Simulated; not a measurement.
## Computing U for Tb in TbIn3

Wanted: U for Tb in TbIn3 without fitting to experiment.

Main program and level: unnamed code; functionals named at each step; plane waves, U on orthogonalised atomic orbitals unless named otherwise, collinear spin, no spin–orbit coupling.

In doubt: a part-filled 4f shell, where there is one, can sit in one of many states, so energies may not be the lowest and differences between runs may mislead.

**1. Set-up**

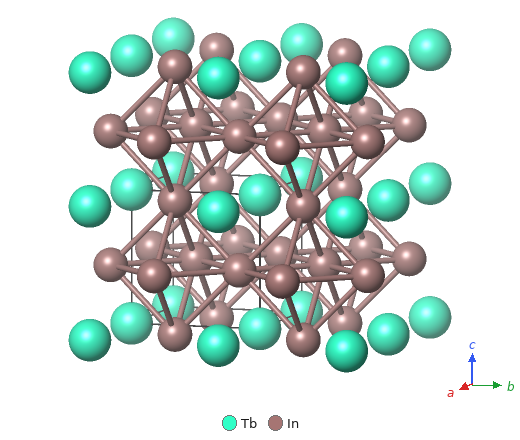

The cell as given, slightly off an axis (terbium teal, indium brown). 2×2×2 cells are drawn. Some periodic images of atoms are drawn too.

Open 4f shells have many stationary orbital fillings and no spin–orbit coupling acts here, so energy differences of a few meV can stem from the filling and not from the order.

**2. Choosing the state**

The response depends on the magnetic state, so a state is chosen first, with a typed U.

3 starts were run under PBE with U = 6.12 eV on Tb f, ortho-atomic projectors; the lowest per atom is taken, and its run is shown. Energies are taken at zero occupation width.

input.yaml

```yaml
crystal:
  lattice:
    - [4.5896, 0.0, 0.0]
    - [0.0, 9.1792, 0.0]
    - [0.0, 4.5896, 4.5896]
  atoms:
    - { symbol: Tb, position: [0.0, 0.0, 0.0], spin: 6.0 }
    - { symbol: Tb, position: [0.0, 0.5, 0.0], spin: -6.0 }
    - { symbol: In, position: [0.0, 0.0, 0.5] }
    - { symbol: In, position: [0.0, 0.5, 0.5] }
    - { symbol: In, position: [0.5, 0.75, 0.5] }
    - { symbol: In, position: [0.5, 0.25, 0.5] }
    - { symbol: In, position: [0.5, 0.25, 0.0] }
    - { symbol: In, position: [0.5, 0.75, 0.0] }
magnetization:
  spin_polarized: true
kpoints:
  mp_grid: { grid: [9, 9, 9] }
hamiltonian:
  xc: pbe
  hubbard:
    sites: [{ species: Tb, l: f, u_eff: 6.12 }]
    projectors: ortho-atomic
scf:
  occupations: { method: fermi_dirac, width: 0.1 }
output:
  eigenvalues: true
```

Command:

```console
dft run input.yaml --threads 4 --pin off --max-ram 8192MiB --backend cpu --events-out ev --progress --plain --runs-dir out
```

Numbers of over 12 decimals in the logs are rounded to 6 here.

What it wrote:

```text
Engine: dft, aarch64-unknown-linux-gnu
Pseudopotentials: kind: paw
Pseudopotential: Tb, paw, valence charge 19, recommended cutoff 420 eV (normal), Tb.paw
Pseudopotential: In, paw, valence charge 13, recommended cutoff 420 eV (normal), In.paw
Functional definition: PBE
  parameter kappa = 0.804
  parameter beta = 0.066725
  exchange = pbe_x(kappa = kappa, mu = beta*pi^2/3)
  correlation = pbe_c(beta = beta)
Crystal: 8 atoms, lattice volume = 193.355 Å³
Basis set: ecut = 420 eV, 3787 PW (Γ)
Bands: 77, of which v1, the nominal top of the filled ones, is band 58 counted from 1 (57 counted from 0)
Symmetry: 16 space group operations
Space group: P4/mmm (ITA 123), of the structure as read, at distance tolerance 5.8e-5 Å
Magnetic group: BNS 123.349 (UNI 1009), of the structure as read, at distance tolerance 5.8e-5 Å
k-points: 75 of 729
Non-local potential: Tb, projectors of the file, l = 0: 3, l = 1: 2, l = 2: 2, l = 3: 3
Non-local potential: In, projectors of the file, l = 0: 2, l = 1: 2, l = 2: 2, l = 3: 2
PAW form: soft (Blöchl's): semilocal exchange-correlation on the pseudo side does not see the compensation charge
PAW one-centre angular grid: Tb, 590 points (default); XC on 64 Gauss nodes
PAW one-centre angular grid: In, 590 points (default); XC on 64 Gauss nodes
Initial density: superposition of atomic densities (chi_scale 0.1, normalization cell)
Starting magnetic order: antiferromagnet; a translation exchanges its spin sublattices: spin-degenerate at every k-point
Initial wavefunctions: pseudopotential atomic-orbital guess
[...]
Spin contamination: 6.0883 ħ² per cell (⟨S²⟩ above its minimum at these occupations)
Per-site moments (μB) at R_I (Å): [(6.171850, 1.338702), (-6.171851, 1.338702), (3.8986894839574e-8, 1.338702), (3.898689306775178e-8, 1.338702), (2.4475893838375836e-8, 1.338702), (2.447589394776567e-8, 1.338702), (3.132789232482826e-8, 1.338702), (3.132789270958694e-8, 1.338702)]
Free energy (F): -53477.164080 eV
Harris-Foulkes:  -53477.164080 eV  (|F-HF|=2.87e-9)
Internal energy: -53477.055402 eV  (E = F + TS)
E sigma→0 (E₀):  -53477.109741 eV
Entropy (-TS):   -0.108679 eV (-13.585 meV/atom)
Fermi energy:    12.867649 eV
--- Per-component energies (eV) ---
  E_band       = -51.690715
  E_kinetic    = 2177.071109
  E_local      = -11380.261646  (includes V_loc(G=0)·N_el)
  E_nonlocal   = 3497.419828
  E_hartree    = 4537.205593
  E_xc         = -1682.661340
  E_vxc        = -1021.719605  (∫ρ·V_xc dr)
  E_hubbard    = 0.177152  (on-site DFT+U / exact-exchange correction)
  E_vhub       = -48.663049  (the Hubbard potential's part of the band-sum identity)
  E_paw        = -38337.401144  (= ΣΔE_a)
  E_vpaw       = -2349.946097  (= ΣTr[D̂ρ^β])
  E_aug_tail   = 0.000149  (compensation charges beyond the density's cutoff)
  E_ewald      = -12288.605103
  E_smearing   = -0.108679  (= −TS)
  E_closure    = -0.000000  (closes the sum)
  Σ components = -53477.164080   (vs F -53477.164080, Δ=0.00e0)
--- Band table (eV; the first three rows and the last of 250) ---
  k-point 0 ↑: bands = [... 54 lower, 11.3441, 11.3463, 12.3688, 12.4089, 14.0865, 14.6474, 14.6928, 14.7185, ... 15 higher]
  k-point 1 ↑: bands = [... 54 lower, 11.3554, 11.8376, 12.1811, 12.5300, 14.0456, 14.5049, 14.6250, 14.6296, ... 15 higher]
  k-point 2 ↑: bands = [... 54 lower, 11.3698, 11.8172, 12.5767, 12.8859, 13.7765, 13.8934, 14.1563, 14.3941, ... 15 higher]
  k-point 124 ↓: bands = [... 54 lower, 11.0442, 11.5602, 11.6771, 11.9414, 12.6989, 13.6476, 14.2917, 14.6616, ... 15 higher]
Occupation matrices written to <dir>
[key lines of the parts left out:]
SCF converged after 14 iterations (7 of them in the search for the orbital order of the open f shells)
Magnetization: -0.0000 μB (58.0000 up, 58.0000 down)
```

It took 2.9 min on 4 threads of Arm Neoverse V2, shared host; peak memory 2.9 GiB; 12 min of CPU time.

```tsv
start	atoms	final state	energy (meV an atom)
parallel +	4	ferromagnetic	1.9
compensated q=(1/2,1/2,1/2) +−	8	antiferromagnetic	3.3
compensated q=(0,1/2,1/2) +−	8	antiferromagnetic	0.0
```

Spin moment in the sphere by atom:

```tsv
atom	spin moment in the sphere (μB)
Tb1	6.17
Tb2	-6.17
In3	0.00
In4	0.00
In5	0.00
In6	0.00
In7	0.00
In8	0.00
```

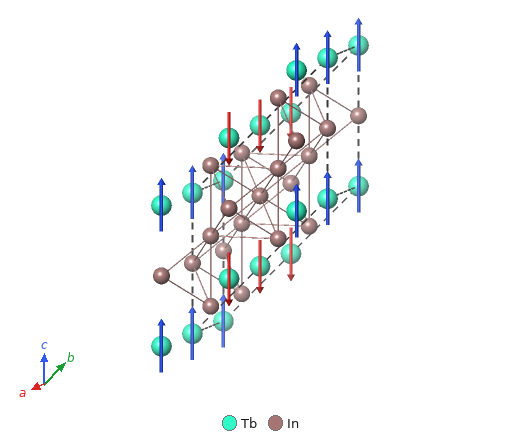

Spin moment in the sphere as arrows, the longest 6.17 μB. Up and down stand for the sign. Arrows give size and sign along the axis of quantisation, drawn up and down the page. The two directions have two colours. 2×1×1 cells are drawn. Some periodic images of atoms are drawn too.

Spin density of the compensated q=(1/2,1/2,1/2) +− start:

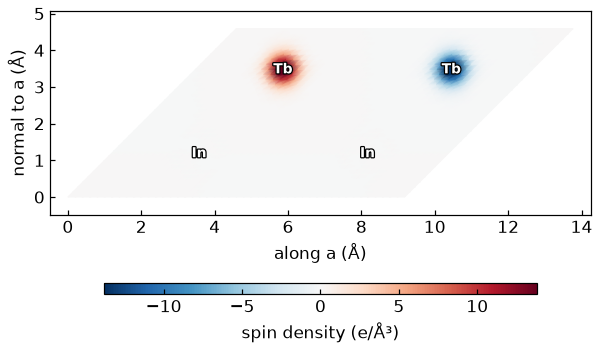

Spin density in the ac plane at fractional y = 0.000, with atoms of Tb and In within 0.2 Å of it. The map starts off the cell's origin, so that atoms lie inside it.

**3. PBE**

A run without U, to see what the plain functional makes of this start.

input.yaml, the sections that differ from step 2:

```yaml
crystal:
  lattice:
    - [4.5896, 0.0, 0.0]
    - [0.0, 9.1792, 0.0]
    - [0.0, 4.5896, 4.5896]
  atoms:
    - { symbol: Tb, position: [0.0, 0.0, 0.0], spin: 6.8 }
    - { symbol: Tb, position: [0.0, 0.5, 0.0], spin: -6.8 }
    - { symbol: In, position: [0.0, 0.0, 0.5] }
    - { symbol: In, position: [0.0, 0.5, 0.5] }
    - { symbol: In, position: [0.5, 0.75, 0.5] }
    - { symbol: In, position: [0.5, 0.25, 0.5] }
    - { symbol: In, position: [0.5, 0.25, 0.0] }
    - { symbol: In, position: [0.5, 0.75, 0.0] }
hamiltonian:
  xc: pbe
# magnetization, kpoints, scf, output: as in step 2
```

What it wrote:

```text
Warning: where an SCF of this run starts from atoms to list the orders of its open shells, Tb (site 0, from 0) starts with 5.55 μB on its 4f shell and 0.55 μB on its 5d shell, in the place of the 6.80 μB that the deck gives it: its open shells can hold no more by Hund's first rule. To start from spheres of the given moment, type scf.initial_density.shell_occupations: []
[...]
Crystal: 8 atoms, lattice volume = 193.355 Å³
Basis set: ecut = 420 eV, 3787 PW (Γ)
Bands: 78, of which v1, the nominal top of the filled ones, is band 58 counted from 1 (57 counted from 0)
Symmetry: 16 space group operations
[...]
k-points: 75 of 729
[...]
Starting moments: Σ|m| = 13.6 μB on 2 of 8 sites
[...]
SCF iter   1: F=—  HF=-53480.086299 eV  |F-HF|=—  |Δ(HF+E_count)|=         —  Δρ=1.62e-2 (↑1.62e-2 ↓1.62e-2)  dr2=2.07e0  dr2_m=1.13e-1  M=-0.000 μB ∫|m|=11.874 μB  β_m=0.30  ethr=3.10e-3  ⟨swp⟩=6.6  Hψ=46416  notcnv=0  defer=37
[...]
SCF iter   6: F=—  HF=-53477.927428 eV  |F-HF|=—  |Δ(HF+E_count)|=         —  Δρ=3.41e-3 (↑3.41e-3 ↓3.41e-3)  dr2=7.22e-3  dr2_m=1.04e-2  M=0.000 μB ∫|m|=12.054 μB  β_m=0.84  ethr=7.66e-6  ⟨swp⟩=2.0  Hψ=21630  notcnv=0  defer=324
[...]
iteration 6: the lowest order of the open f orbitals that was found in this iteration's bands is taken; no other order was found there
SCF iter   7: F=—  HF=-53478.070254 eV  |F-HF|=—  |Δ(HF+E_count)|=         —  Δρ=5.93e-3 (↑5.93e-3 ↓5.15e-3)  dr2=1.03e-1  dr2_m=2.97e-2  M=0.011 μB ∫|m|=11.897 μB  β_m=0.84  ethr=6.22e-6  ⟨swp⟩=2.0  Hψ=23623  notcnv=0  defer=340
[...]
SCF iter  23: F=-53478.075300 eV  HF=-53478.075300 eV  |F-HF|=2.23e-8  |Δ(HF+E_count)|=  3.06e-10  Δρ=2.82e-6 (↑1.01e-6 ↓2.82e-6)  dr2=2.09e-8  dr2_m=3.77e-9  M=0.000 μB ∫|m|=12.013 μB  ethr=1.00e-12  ⟨swp⟩=8.3  Hψ=43667  notcnv=0
SCF 1 converged in 23 iterations: F = -53478.075300 eV  dr2 = 2.09e-8
[...]
SCF converged after 23 iterations
Magnetization: 0.0001 μB (58.0000 up, 58.0000 down)
Absolute magnetization: 12.0192 μB (∫|ρ↑−ρ↓|, with the PAW one-centre terms)
[...]
Per-site moments (μB) at R_I (Å): [(5.857781, 1.338702), (-5.857726, 1.338702), (-5.536907846024354e-8, 1.338702), (-5.536907980509166e-8, 1.338702), (5.8342817611171435e-8, 1.338702), (5.834281777230367e-8, 1.338702), (5.8342817471851356e-8, 1.338702), (5.8342817921810564e-8, 1.338702)]
Free energy (F): -53478.075300 eV
[...]
Internal energy: -53477.631600 eV  (E = F + TS)
E sigma→0 (E₀):  -53477.853450 eV
Entropy (-TS):   -0.443699 eV (-55.462 meV/atom)
Fermi energy:    12.707495 eV
[...]
--- Band table (eV; the first three rows and the last of 150) ---
  k-point 0 ↑: bands = [... 54 lower, 11.3016, 12.4980, 12.4980, 12.7144, 12.7144, 12.7691, 13.3226, 13.3226, ... 16 higher]
  k-point 1 ↑: bands = [... 54 lower, 11.8140, 12.2836, 12.5842, 12.7034, 12.7069, 12.8028, 13.3122, 13.3254, ... 16 higher]
  k-point 2 ↑: bands = [... 54 lower, 11.8907, 12.5435, 12.6662, 12.6787, 12.6876, 13.0384, 13.2832, 13.3519, ... 16 higher]
  k-point 74 ↓: bands = [... 54 lower, 11.0530, 11.1561, 11.5155, 12.5773, 12.7700, 12.7757, 12.8292, 13.2756, ... 16 higher]
```

The job ended after 1.8 min (4 threads; peak memory 1.7 GiB; 7.1 min of CPU time).

Read from the output:

```yaml
magnetization: 0 μB
final_state: antiferromagnetic
largest_moment: 5.858 μB
```

**4. Another input**

The input is changed on purpose, to see how the run answers a poor choice.

Changes to input.yaml since step 3:

```diff
@@ -22,3 +22,5 @@
   occupations: { method: fermi_dirac, width: 0.1 }
+  max_iter: 100
 output:
   eigenvalues: true
+total_charge: 10
```

What it wrote:

```text
Warning: where an SCF of this run starts from atoms to list the orders of its open shells, Tb (site 0, from 0) starts with 5.55 μB on its 4f shell and 0.55 μB on its 5d shell, in the place of the 6.80 μB that the deck gives it: its open shells can hold no more by Hund's first rule. To start from spheres of the given moment, type scf.initial_density.shell_occupations: []
Warning: where an SCF of this run starts from atoms to list the orders of its open shells, Tb (site 1, from 0) starts with -5.55 μB on its 4f shell and -0.55 μB on its 5d shell, in the place of the -6.80 μB that the deck gives it: its open shells can hold no more by Hund's first rule. To start from spheres of the given moment, type scf.initial_density.shell_occupations: []
Engine: dft, aarch64-unknown-linux-gnu
Pseudopotentials: kind: paw
Pseudopotential: Tb, paw, valence charge 19, recommended cutoff 420 eV (normal), Tb.paw
Pseudopotential: In, paw, valence charge 13, recommended cutoff 420 eV (normal), In.paw
Functional definition: PBE
  parameter kappa = 0.804
  parameter beta = 0.066725
  exchange = pbe_x(kappa = kappa, mu = beta*pi^2/3)
  correlation = pbe_c(beta = beta)
Crystal: 8 atoms, lattice volume = 193.355 Å³
Basis set: ecut = 420 eV, 3787 PW (Γ)
Bands: 72, of which v1, the nominal top of the filled ones, is band 53 counted from 1 (52 counted from 0)
Symmetry: 16 space group operations
Space group: P4/mmm (ITA 123), of the structure as read, at distance tolerance 5.8e-5 Å
Magnetic group: BNS 123.349 (UNI 1009), of the structure as read, at distance tolerance 5.8e-5 Å
k-points: 75 of 729
Non-local potential: Tb, projectors of the file, l = 0: 3, l = 1: 2, l = 2: 2, l = 3: 3
Non-local potential: In, projectors of the file, l = 0: 2, l = 1: 2, l = 2: 2, l = 3: 2
[...]
SCF iter  33: F=—  HF=-53598.174411 eV  |F-HF|=—  |Δ(HF+E_count)|=   3.40e-6  Δρ=1.04e-5 (↑6.03e-6 ↓1.04e-5)  dr2=7.05e-8  dr2_m=6.19e-8  M=0.000 μB ∫|m|=12.063 μB  β_m=0.35  ethr=1.11e-9  ⟨swp⟩=3.0  Hψ=24037  notcnv=0  defer=213
SCF iter  34: F=—  HF=-53598.174413 eV  |F-HF|=—  |Δ(HF+E_count)|=   1.62e-6  Δρ=5.98e-6 (↑3.32e-6 ↓5.98e-6)  dr2=1.99e-8  dr2_m=2.01e-8  M=0.000 μB ∫|m|=12.063 μB  β_m=0.62  ethr=6.65e-11  ⟨swp⟩=2.9  Hψ=23018  notcnv=0  defer=212
SCF iter  35: F=—  HF=-53598.174414 eV  |F-HF|=—  |Δ(HF+E_count)|=   8.76e-7  Δρ=2.17e-6 (↑2.17e-6 ↓1.27e-6)  dr2=8.37e-9  dr2_m=4.12e-9  M=0.000 μB ∫|m|=12.063 μB  β_m=0.81  ethr=1.87e-11  ⟨swp⟩=3.0  Hψ=27978  notcnv=0  defer=212
SCF iter  36: F=—  HF=-53598.174414 eV  |F-HF|=—  |Δ(HF+E_count)|=   1.39e-8  Δρ=2.94e-6 (↑2.94e-6 ↓5.68e-7)  dr2=2.59e-8  dr2_m=3.07e-9  M=0.000 μB ∫|m|=12.063 μB  β_m=0.90  ethr=7.89e-12  ⟨swp⟩=2.0  Hψ=19857  notcnv=0  defer=212
SCF iter  37: F=—  HF=-53598.174414 eV  |F-HF|=—  |Δ(HF+E_count)|=   1.28e-8  Δρ=1.19e-6 (↑1.19e-6 ↓7.88e-7)  dr2=8.37e-9  dr2_m=8.16e-10  M=0.000 μB ∫|m|=12.063 μB  β_m=0.95  ethr=7.89e-12  ⟨swp⟩=2.6  Hψ=20041  notcnv=0  defer=212
SCF iter  38: F=—  HF=-53598.174414 eV  |F-HF|=—  |Δ(HF+E_count)|=   2.17e-9  Δρ=2.58e-7 (↑2.58e-7 ↓2.42e-7)  dr2=1.07e-9  dr2_m=2.87e-11  M=-0.000 μB ∫|m|=12.063 μB  β_m=0.98  ethr=7.89e-12  ⟨swp⟩=2.1  Hψ=19593  notcnv=0  defer=212
SCF iter  39: F=-53598.174414 eV  HF=-53598.174414 eV  |F-HF|=6.16e-9  |Δ(HF+E_count)|=  5.82e-11  Δρ=1.33e-6 (↑1.33e-6 ↓9.84e-7)  dr2=5.90e-9  dr2_m=1.23e-9  M=0.000 μB ∫|m|=12.063 μB  ethr=1.01e-12  ⟨swp⟩=7.5  Hψ=39946  notcnv=0
SCF 1 converged in 39 iterations: F = -53598.174414 eV  dr2 = 5.90e-9
[...]
Symmetry: 8 space group operations
k-points: 105 of 729
[...]
Starting moments: Σ|m| = 13.6 μB on 2 of 8 sites; this step starts from the density that it was given
[...]
spin=Collinear: Kerker preconditioning applied to the charge; magnetization (m = ρ↑ − ρ↓) channel mixes plain (no charge-response kernel on spin).
[...]
```

Run time: 4.2 min. Hardware: 4 threads; peak memory 6.5 GiB.

The run was stopped unfinished when the time set aside for it ran out, so what it printed is not taken as a result.

**5. PBE, one cell**

The cheapest recipe shifts the site in the one cell.

Changes to input.yaml since step 4:

```diff
@@ -17,10 +17,11 @@
 kpoints:
-  mp_grid: { grid: [9, 9, 9] }
+  mp_grid: { grid: [6, 6, 6] }
 hamiltonian:
   xc: pbe
+  hubbard:
+    sites: [{ species: Tb, l: f, u_eff: linear-response }]
+    projectors: ortho-atomic
 scf:
   occupations: { method: fermi_dirac, width: 0.1 }
-  max_iter: 100
 output:
   eigenvalues: true
-total_charge: 10
```

What it wrote:

```text
[...]
davidson cushion auto → off  (block headroom 20 ≥ Hubbard manifold empty extent 6; pin scf.eigensolver.cushion to override)
LR-U cycle 1: input U_eff = [0.000, 0.000] eV
Crystal: 8 atoms, lattice volume = 193.355 Å³
Basis set: ecut = 420 eV, 3787 PW (Γ)
Bands: 78, of which v1, the nominal top of the filled ones, is band 58 counted from 1 (57 counted from 0)
Symmetry: 16 space group operations
[...]
k-points: 40 of 216
[...]
Starting moments: Σ|m| = 13.6 μB on 2 of 8 sites
[...]
SCF iter   5: F=—  HF=-53473.958542 eV  |F-HF|=—  |Δ(HF+E_count)|=    3.42e0  Δρ=1.46e-2 (↑1.46e-2 ↓1.46e-2)  dr2=1.70e0  dr2_m=5.23e-3  M=0.000 μB ∫|m|=12.556 μB  β_m=0.30  ethr=2.37e-3  ⟨swp⟩=3.4  Hψ=6311  notcnv=0  defer=5
[...]
spin-set hold released at iteration 5 (site moments contracting): the magnetisation degrees of freedom join the quasi-Newton model from the next iteration; the mixer history was flushed
SCF iter   6: F=—  HF=-53476.726759 eV  |F-HF|=—  |Δ(HF+E_count)|=    2.77e0  Δρ=6.73e-2 (↑6.73e-2 ↓6.73e-2)  dr2=1.32e1  dr2_m=4.58e0  M=0.000 μB ∫|m|=10.434 μB  β_m=0.26  ethr=1.46e-3  ⟨swp⟩=4.5  Hψ=7322  notcnv=0  defer=9
[...]
SCF iter  29: F=-53478.089373 eV  HF=-53478.089373 eV  |F-HF|=7.28e-12  |Δ(HF+E_count)|=  7.28e-12  Δρ=1.61e-8 (↑1.61e-8 ↓1.61e-8)  dr2=2.69e-12  dr2_m=5.40e-14  M=0.000 μB ∫|m|=11.992 μB  ethr=1.07e-12 (applied; sched 1.00e-12)  ⟨swp⟩=2.0  Hψ=5710  notcnv=0
SCF 1 converged in 29 iterations: F = -53478.089373 eV  dr2 = 2.69e-12
[...]
the translation (0, 0.5, 0) carries every atom to within crystal.symmetry.tolerance of an atom of its element with the starting moment reversed, but both spin channels are solved: the Hamiltonian holds a term that the translation does not carry onto itself
[...]
SCF 2 converged in 25 iterations: F = -53477.985709 eV  dr2 = 1.12e-12
[...]
eigensolver tolerance schedule calibrated: the retry pair's looser diagonalisation under-reported the residual by θ = 0.16 (0.11/decade); ethr = c·dr2/N_el runs at the constant in force after the calibration composes with the one it found (an armed cap, an earlier calibration), c = 8.2e-2
[...]
SCF 3 converged in 26 iterations: F = -53478.193067 eV  dr2 = 1.82e-12
LR-U cycle 1: largest |computed − input| of the U and V asked for = 4.8751 eV
LR-U result after 1 cycle(s), on one cell, whose images are shifted too, at d_alpha = 0.0125 eV:
  orbit [0]: n₀ = 8.2943, χ₀ = -3.4797 eV⁻¹, χ = -0.1923 eV⁻¹, U = 4.875 eV, projected Ū = 4.875 eV over the magnetic orbit of site 0 (written back: yes)
[...]
Signs of the perturbation — the screened responses to the two lie 0.04 % off their mean on orbit [0]
[...]
SCF 4 converged in 21 iterations: F = -53475.704708 eV  dr2 = 1.61e-8
[...]
Symmetry: 8 space group operations
k-points: 52 of 216
[...]
SCF 5 converged in 7 iterations: F = -53477.225752 eV  dr2 = 7.06e-9
[...]
SCF 6 converged in 2 iterations: F = -53477.225752 eV  dr2 = 3.19e-9
Symmetry: 4 space group operations
k-points: 68 of 216
[...]
SCF converged after 2 iterations
Magnetization: 0.0000 μB (58.0000 up, 58.0000 down)
Absolute magnetization: 12.7269 μB (∫|ρ↑−ρ↓|, with the PAW one-centre terms)
[...]
Per-site moments (μB) at R_I (Å): [(6.155725, 1.338702), (-6.155725, 1.338702), (4.858154999012847e-8, 1.338702), (4.858154835825423e-8, 1.338702), (1.0224905843838255e-7, 1.338702), (1.0224905840010888e-7, 1.338702), (2.7413926113773696e-8, 1.338702), (2.7413926698099637e-8, 1.338702)]
Free energy (F): -53477.225752 eV
[...]
Internal energy: -53477.123436 eV  (E = F + TS)
E sigma→0 (E₀):  -53477.174594 eV
Entropy (-TS):   -0.102316 eV (-12.789 meV/atom)
Fermi energy:    12.858560 eV
[...]
--- Band table (eV; the first three rows and the last of 104) ---
  k-point 0 ↑: bands = [... 54 lower, 11.3391, 11.3409, 12.3732, 12.4127, 14.0867, 14.0894, 14.1423, 14.2076, ... 16 higher]
  k-point 1 ↑: bands = [... 54 lower, 11.3626, 12.0359, 12.2107, 12.6427, 13.9382, 13.9752, 14.1302, 14.2449, ... 16 higher]
  k-point 2 ↑: bands = [... 54 lower, 11.3602, 11.5270, 12.9049, 13.1197, 13.3598, 13.3938, 13.6927, 14.1178, ... 16 higher]
  k-point 51 ↓: bands = [... 54 lower, 10.8168, 11.3333, 11.4424, 11.7861, 12.5093, 13.8030, 14.1243, 14.1835, ... 16 higher]
Occupation matrices written to <dir>
```

The job ended after 8.4 min (4 threads; peak memory 5.4 GiB).

Bare and screened response, and U:

```tsv
site	electrons	χ₀ (1/eV)	χ (1/eV)	U (eV)
Tb1	8.294	-3.480	-0.1923	4.88
Tb2	8.294	-3.480	-0.1923	4.88
```

For Tb1 the on-site elements alone give 1/χ₀ − 1/χ = 4.91 eV, the inverses of the full matrices 4.72 eV, and the program reports 4.88 eV, after an interpolation towards a dense mesh that it makes on unshifted meshes and on single cells of several shells. The state, moments and gap printed next belong to the closing SCF at this U.

This step gave:

- magnetization: 0 μB
- final state: antiferromagnetic
- largest moment: 6.156 μB

U on Tb is 4.88 eV. All images of the site are shifted together here, so the value is not converged.

The run warns that the state on which the response was measured is in doubt.

[end of part 1 of 2]

[Logs and program files are shortened in this print: banners, set-up blocks, solver, clock and traceback lines can be left out without a mark of their own.]

[Logs are printed without paths, hosts, clocks, repeated set-up lines and the standing remarks that a program may print on its own settings, such as how far it seeks lower states.]

[Hosts, paths, dates, database ids (printed as entryN), source tags and the programs' standing remarks are cut or masked in the printed files.]

[Where a cell is said to come from a database of computed structures, the database is the Materials Project.]
